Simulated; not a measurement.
# Preparing Al2GaN3 (Cm) as a host crystal, part 2 of 3

Aim: the runs on the perfect crystal Al2GaN3 (Cm) that a defect calculation needs first.

Plane-wave PAW DFT, LDA; relaxation of the host's cell and atoms; PAW set soft_1 (the session's first sound run).

So far: The structure; Host cell relaxation.

### 3. Dielectric tensors of the host

The response to a uniform electric field gives the electronic dielectric tensor.

This step: plane-wave PAW DFPT, PBEsol; dielectric tensors, Born charges and zone-centre modes of the host; PAW set soft_1.

The input, eps/input.yaml:

```yaml
crystal:
  lattice:
    - [5.6950151648, -1.5545707853, 0.0003690738]
    - [5.6950151648, 1.5545707853, 0.0003690738]
    - [-1.8809690066, 0.0, 7.1142690145]
  atoms:
    - { symbol: Al, position: [0.0557840382, 0.0557840382, 0.6107810794] }
    - { symbol: Al, position: [0.1110974511, 0.1110974511, 0.2232444206] }
    - { symbol: Al, position: [0.7768897497, 0.7768897497, 0.5554586035] }
    - { symbol: Al, position: [0.4459318238, 0.4459318238, 0.8870141081] }
    - { symbol: Ga, position: [0.7229539869, 0.7229539869, 0.9424249411] }
    - { symbol: Ga, position: [0.3903470207, 0.3903470207, 0.2781477121] }
    - { symbol: "N", position: [0.8522657262, 0.8522657262, 0.815104131] }
    - { symbol: "N", position: [0.5182520746, 0.5182520746, 0.1476827753] }
    - { symbol: "N", position: [0.1816691984, 0.1816691984, 0.4849451685] }
    - { symbol: "N", position: [0.235691453, 0.235691453, 0.0981599478] }
    - { symbol: "N", position: [0.9046620246, 0.9046620246, 0.4349965833] }
    - { symbol: "N", position: [0.5690904527, 0.5690904527, 0.7572395393] }
basis:
  ecutwfc: 420
hamiltonian:
  xc: pbesol
  pseudopotentials: { kind: paw, paw: { folder: soft_1 }, xc_functional: pbe }
kpoints:
  mp_grid: { grid: [8, 8, 4] }
scf:
  occupations: { method: fixed }
  max_iter: 100
phonons:
  method: dfpt
  dielectric: true
  rigid_motions: translations
```

The run is started by

```sh
> dft run input.yaml --threads 8 --pin off --max-ram 15073MiB --backend cpu --events-out ev --progress --plain --runs-dir out
```

Numbers of over 12 decimals in the logs are rounded to 6 here.

Log:

```text
[...]
Crystal: 12 atoms, lattice volume = 125.972 Å³
Basis set: ecut = 420 eV, 2481 PW (Γ), exchange–correlation on 80×80×100 points (8 copies of the dense FFT grid, shifted against one another)
Bands: 46, of which v1, the nominal top of the filled ones, is band 34 counted from 1 (33 counted from 0)
Symmetry: 2 space group operations
k-points: 132 of 256 (irreducible under 1 space group operation, time reversal used)
[...]
SCF iter   1: F=—  HF=-11876.137802 eV  |F-HF|=—  |Δ(HF+E_count)|=         —  Δρ=1.27e-1  dr2=2.11e1  ethr=3.10e-3  ⟨swp⟩=4.5  Hψ=20376  notcnv=0  defer=1125
[...]
SCF iter  13: F=-11869.429809 eV  HF=-11869.429809 eV  |F-HF|=4.73e-11  |Δ(HF+E_count)|=  4.37e-11  Δρ=2.30e-7  dr2=6.55e-11  ethr=1.00e-12  ⟨swp⟩=14.8  Hψ=37961  notcnv=0
SCF 1 converged in 13 iterations: F = -11869.429809 eV  dr2 = 6.55e-11
[...]
NSCF: frozen V_eff on 3 k-points
DFPT response loops at Γ: preconditioner auto → Resta (q_TF=auto, 2.462 Å⁻¹)  ε∞=4.2 (no band partly filled); β = 1.00, the filter's whole step (`scf.mixing.beta` (0.50) is not read by the response loops at its default; [...]
── the response to a field inside a basis, on 8×8×4 k-points: an SCF that follows is theirs, and a resumed run solves both again ──
Bands: 35, of which v1, the nominal top of the filled ones, is band 34 counted from 1 (33 counted from 0)
k-points: 72 of 256 (time reversal used)
[...]
Eigensolver: Dense (72 Hₖ)
SCF iter   1: F=—  HF=-11869.224159 eV  |F-HF|=—  |Δ(HF+E_count)|=         —  Δρ=6.50e-4  dr2=1.41e-4  ethr=1.00e-1
[...]
SCF iter   5: F=-11869.224225 eV  HF=-11869.224225 eV  |F-HF|=4.02e-8  |Δ(HF+E_count)|=   1.68e-7  Δρ=7.28e-6  dr2=6.95e-8  ethr=4.26e-10
SCF 1 converged in 5 iterations: F = -11869.224225 eV  dr2 = 6.95e-8
[...]
WARN: field response: ε∞ stands inside a basis, on 8×8×4 points; [...]
SCF converged after 13 iterations
Free energy (F): -11869.429809 eV
[...]
Internal energy: -11869.429809 eV  (E = F + TS)
E sigma→0 (E₀):  -11869.429809 eV
Fermi energy:    8.231971 eV
[...]
--- Band table (eV; the first three rows and the last of 132) ---
[...]
[... further k-points left out ...]
--- Phonons (Γ-DFPT): 36 representative perturbations + reference, on 132 of 256 k-points (Σ response iterations 129) ---
  k mesh reduced under 1 symmetry operation, with k and −k counted as one. Each operation leaves every solved perturbation unchanged. A smaller set is not considered because the run solves the response to a homogeneous field
  ASR residual: 3.311e-4 → 0.000e0 eV/Å²; symmetrization residual: 1.478e-5 eV/Å²
  ASR residual per site (eV/Å²): 2.23e-5 1.65e-4 1.77e-5 1.43e-4 3.62e-5 1.00e-4 4.25e-5 1.90e-4 9.27e-5 2.49e-4 3.31e-4 1.16e-4
  Γ frequencies (cm⁻¹): 0.00 0.00 0.00 156.30 167.59 175.31 185.35 206.66 228.94 248.41 265.59 279.85 300.39 385.65 435.85 448.84 451.20 503.81 593.11 610.65 612.14 616.87 620.03 658.94 661.65 667.91 673.11 676.52 678.58 688.33 691.71 722.51 725.12 744.28 [...]
  ε∞ (high-frequency dielectric tensor):
        4.981744     0.000000    -0.082346
        0.000000     4.830379     0.000000
       -0.082346     0.000000     4.866783
  ε⁰ (static dielectric tensor: ions relaxed, cell fixed):
        9.474155     0.000000    -0.505082
        0.000000     8.517618     0.000000
       -0.505082     0.000000     8.803380
  ε⁰ − ε∞ (ionic part):
        4.492411     0.000000    -0.422736
        0.000000     3.687239     0.000000
       -0.422736     0.000000     3.936597
  softest optical mode at Γ: 156.30 cm⁻¹; the repairs (sum rule, projections) moved no ω² at Γ by more than (4.13 cm⁻¹)²
  Born effective charges Z* (e; rows j = field, columns β = displacement):
    site 0:
         2.59540    0.00000   -0.02660
         0.00000    2.50494    0.00000
        -0.01509    0.00000    2.71394
    site 1:
         2.76621    0.00000   -0.03583
        -0.00000    2.49887    0.00000
        -0.17167    0.00000    2.49760
    site 2:
         2.67824   -0.00000   -0.14841
        -0.00000    2.51265    0.00000
        -0.16472    0.00000    2.69056
    site 3:
         2.71169   -0.00000   -0.13916
         0.00000    2.53408    0.00000
         0.00886    0.00000    2.53661
    site 4:
         2.61687    0.00000    0.01893
         0.00000    2.59237    0.00000
        -0.09706    0.00000    2.51046
    site 5:
         2.58222    0.00000   -0.03776
         0.00000    2.59950    0.00000
         0.06320    0.00000    2.52322
    site 6:
        -2.70582    0.00000    0.12713
         0.00000   -2.46198   -0.00000
         0.07928   -0.00000   -2.54503
    site 7:
        -2.67985    0.00000    0.09852
         0.00000   -2.47004   -0.00000
         0.09454   -0.00000   -2.48294
    site 8:
        -2.59630   -0.00000    0.05782
         0.00000   -2.51534   -0.00000
         0.10679   -0.00000   -2.58642
    site 9:
        -2.64279   -0.00000    0.01883
        -0.00000   -2.62406   -0.00000
         0.05843   -0.00000   -2.53318
    site 10:
        -2.57610    0.00000    0.06400
[...]
site 11:
[...]
Z* charge neutrality: 6.690e-3 e pre-enforcement
  solved inside a basis spanned on kpoints, on 8×8×4 k-points, its susceptibility summed on 14×14×6: ε∞ is read to err by 2.4e-2, Z* by 2.3e-2 e (field_mesh: kpoints solves on kpoints); Z* is corrected for what the basis lacks
  optical modes at Γ without the LO–TO term, one row a degenerate level:
      ω (cm⁻¹)  modes    IR ((D/Å)²/amu)
[...]
optical modes at Γ + LO–TO along q̂ = [1.0000, 0.0000, 0.0000]:
      ω (cm⁻¹)  modes    IR ((D/Å)²/amu)
[...]
optical modes at Γ + LO–TO along q̂ = [0.0000, 1.0000, 0.0000]:
      ω (cm⁻¹)  modes    IR ((D/Å)²/amu)
[...]
optical modes at Γ + LO–TO along q̂ = [0.0000, 0.0000, 1.0000]:
      ω (cm⁻¹)  modes    IR ((D/Å)²/amu)
[...]
661.65      1            12.7977
        673.11      1            17.3983
        676.52      1             1.3565
        678.57      1             0.8261
        688.01      1             1.7781
        691.71      1            20.8010
        722.45      1             0.4134
        724.49      1             1.3657
        739.64      1             1.4203
        774.23      1             0.1550
        785.94      1             2.4240
        866.27      1            88.0226
```

Wall time 7.8 min (8 threads of Arm Neoverse V2, shared host); peak memory 3.4 GiB; 59 min of CPU time.

The column dr2 measures how far the density is from self-consistency, as an energy; F and HF (Harris–Foulkes) agree once it is small.

Electronic dielectric tensor:

```
 4.98  0.00 -0.08
 0.00  4.83  0.00
-0.08  0.00  4.87
```

Static dielectric tensor:

```
 9.47  0.00 -0.51
 0.00  8.52  0.00
-0.51  0.00  8.80
```

The principal values of the electronic dielectric tensor are 4.82, 4.83 and 5.02. The principal values of the static dielectric tensor are 8.52, 8.53 and 9.75.

### 4. Primitive cell on a dense mesh

A dense mesh gives the host's converged energy, against which the supercell's sampling is tested.

This step: plane-wave PAW DFT, LDA; single point of the host's primitive cell on a dense mesh; PAW set soft_1.

dense/input.yaml, as its differences from eps/input.yaml of step 3:

```diff
@@ -20,13 +20,10 @@
   ecutwfc: 420
+  xc_grid: 2
 hamiltonian:
-  xc: pbesol
+  xc: lda
   pseudopotentials: { kind: paw, paw: { folder: soft_1 }, xc_functional: pbe }
 kpoints:
-  mp_grid: { grid: [8, 8, 4] }
+  mp_grid: { grid: [9, 9, 4] }
 scf:
-  occupations: { method: fixed }
-  max_iter: 100
-phonons:
-  method: dfpt
-  dielectric: true
-  rigid_motions: translations
+  occupations: { method: fermi_dirac, width: 0.01 }
+  max_iter: 80
```

Log:

```text
[...]
Crystal: 12 atoms, lattice volume = 125.972 Å³
Basis set: ecut = 420 eV, 2481 PW (Γ), exchange–correlation on 80×80×100 points (8 copies of the dense FFT grid, shifted against one another)
Bands: 46, of which v1, the nominal top of the filled ones, is band 34 counted from 1 (33 counted from 0)
Symmetry: 2 space group operations
[...]
k-points: 95 of 324 (time reversal used)
[...]
SCF iter   1: F=—  HF=-11730.816352 eV  |F-HF|=—  |Δ(HF+E_count)|=         —  Δρ=1.29e-1  dr2=2.18e1  ethr=3.10e-3  ⟨swp⟩=6.0  Hψ=17554  notcnv=0  defer=45
[...]
SCF iter  10: F=-11723.556858 eV  HF=-11723.556858 eV  |F-HF|=4.39e-8  |Δ(HF+E_count)|=   8.62e-9  Δρ=6.48e-6  dr2=5.52e-8  ethr=1.85e-10  ⟨swp⟩=2.0  Hψ=7695  notcnv=0
SCF 1 converged in 10 iterations: F = -11723.556858 eV  dr2 = 5.52e-8
[...]
SCF converged after 10 iterations
Free energy (F): -11723.556858 eV
[...]
Internal energy: -11723.556858 eV  (E = F + TS)
E sigma→0 (E₀):  -11723.556858 eV
Fermi energy:    9.792358 eV
[...]
```

It took 5.3 s on 8 threads; peak memory 0.75 GiB; 41 s of CPU time.

### 5. Self-consistent run

This step: plane-wave PAW DFT, LDA; single point of the defect-free supercell, a test of its k-points; PAW set soft_1.

System of this step: Al2GaN3 (Cm). Symmetry: Cm, No. 8, monoclinic system. The conventional cell has a = 11.390 Å, b = 3.109 Å, c = 7.359 Å, α = 90.00°, β = 104.81°, γ = 90.00°. Nearest to Al lie 4 N at 1.87 to 1.90 Å. Nearest to Al lie 4 N at 1.88 to 1.89 Å. Ga has 4 N at 1.91 to 1.94 Å nearest. Ga has 4 N at 1.91 to 1.94 Å nearest. Farther neighbours and most contacts between anions are not listed.

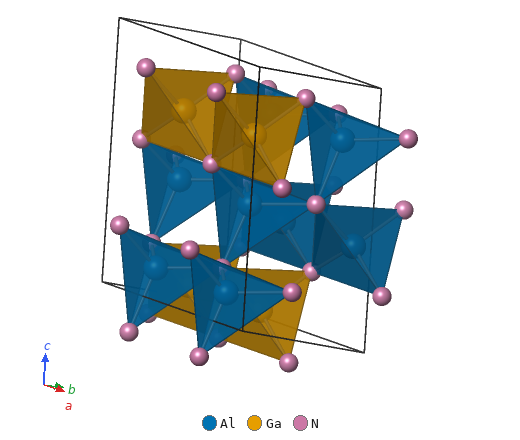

The cell of this step (aluminium blue, gallium orange, nitrogen pink). Some periodic images of atoms are drawn too.

The input, pristine.sampling/input.yaml:

```yaml
crystal:
  lattice:
    - [0.0, -6.2182831411, 0.0]
    - [-5.6950151648, 1.5545707853, -0.0003690738]
    - [1.8809690066, 0.0, -7.1142690145]
  atoms:
    - { symbol: Al, position: [0.4721079809, 0.8884319235, 0.3892189206] }
    - { symbol: Al, position: [0.4444512744, 0.7778050979, 0.7767555794] }
    - { symbol: Al, position: [0.1115551252, 0.4462205005, 0.4445413965] }
    - { symbol: Al, position: [0.2770340881, 0.1081363524, 0.1129858919] }
    - { symbol: Ga, position: [0.1385230066, 0.5540920261, 0.0575750589] }
    - { symbol: Ga, position: [0.3048264896, 0.2193059586, 0.7218522879] }
    - { symbol: "N", position: [0.0738671369, 0.2954685476, 0.184895869] }
    - { symbol: "N", position: [0.2408739627, 0.9634958508, 0.8523172247] }
    - { symbol: "N", position: [0.4091654008, 0.6366616031, 0.5150548315] }
    - { symbol: "N", position: [0.3821542735, 0.528617094, 0.9018400522] }
    - { symbol: "N", position: [0.0476689877, 0.1906759508, 0.5650034167] }
    - { symbol: "N", position: [0.2154547736, 0.8618190946, 0.2427604607] }
    - { symbol: Al, position: [0.9721079809, 0.8884319235, 0.3892189206] }
    - { symbol: Al, position: [0.9444512744, 0.7778050979, 0.7767555794] }
    - { symbol: Al, position: [0.6115551252, 0.4462205005, 0.4445413965] }
    - { symbol: Al, position: [0.7770340881, 0.1081363524, 0.1129858919] }
    - { symbol: Ga, position: [0.6385230066, 0.5540920261, 0.0575750589] }
    - { symbol: Ga, position: [0.8048264896, 0.2193059586, 0.7218522879] }
    - { symbol: "N", position: [0.5738671369, 0.2954685476, 0.184895869] }
    - { symbol: "N", position: [0.7408739627, 0.9634958508, 0.8523172247] }
    - { symbol: "N", position: [0.9091654008, 0.6366616031, 0.5150548315] }
    - { symbol: "N", position: [0.8821542735, 0.528617094, 0.9018400522] }
    - { symbol: "N", position: [0.5476689877, 0.1906759508, 0.5650034167] }
    - { symbol: "N", position: [0.7154547736, 0.8618190946, 0.2427604607] }
basis:
  ecutwfc: 420
  xc_grid: 2
hamiltonian:
  xc: lda
  pseudopotentials: { kind: paw, paw: { folder: soft_1 }, xc_functional: pbe }
kpoints:
  mp_grid: { grid: [1, 1, 1], shift: [0.25, 0.25, 0.25] }
scf:
  occupations: { method: fermi_dirac, width: 0.01 }
  max_iter: 80
```

Log:

```text
[...]
Crystal: 24 atoms, lattice volume = 251.943 Å³
Basis set: ecut = 420 eV, 4951 PW (Γ), exchange–correlation on 90×80×100 points (8 copies of the dense FFT grid, shifted against one another)
Bands: 92, of which v1, the nominal top of the filled ones, is band 68 counted from 1 (67 counted from 0)
Symmetry: 2 space group operations
[...]
k-points: 1
[...]
SCF iter   1: F=—  HF=-23461.680202 eV  |F-HF|=—  |Δ(HF+E_count)|=         —  Δρ=1.29e-1  dr2=4.36e1  ethr=3.10e-3  ⟨swp⟩=6.0  Hψ=347  notcnv=0  defer=1
[...]
SCF iter  10: F=-23447.132044 eV  HF=-23447.132044 eV  |F-HF|=9.10e-8  |Δ(HF+E_count)|=   2.02e-8  Δρ=6.53e-6  dr2=1.14e-7  ethr=1.85e-10  ⟨swp⟩=2.0  Hψ=151  notcnv=0
SCF 1 converged in 10 iterations: F = -23447.132044 eV  dr2 = 1.14e-7
[...]
SCF converged after 10 iterations
Free energy (F): -23447.132044 eV
[...]
Internal energy: -23447.132044 eV  (E = F + TS)
E sigma→0 (E₀):  -23447.132044 eV
Fermi energy:    10.243832 eV
[...]
```

Run time: 0.63 s. Hardware: 8 threads; peak memory 0.37 GiB.

Numbers from this step:

| Quantity | Value |
| --- | --- |
| energy over dense mesh | -7.64e-4 eV/atom |

[end of part 2 of 3]

[Logs are printed without paths, hosts, clocks, repeated set-up lines and the standing remarks that a program may print on its own settings, such as how far it seeks lower states.]

[Hosts, paths, dates, database ids (printed as entryN), source tags and the programs' standing remarks are cut or masked in the printed files.]

[Runs of the host that timed out are not shown.]

[For some hosts the program warned that the k-mesh of the response run may be too coarse for force constants and the static dielectric constant; such warnings are not always shown.]
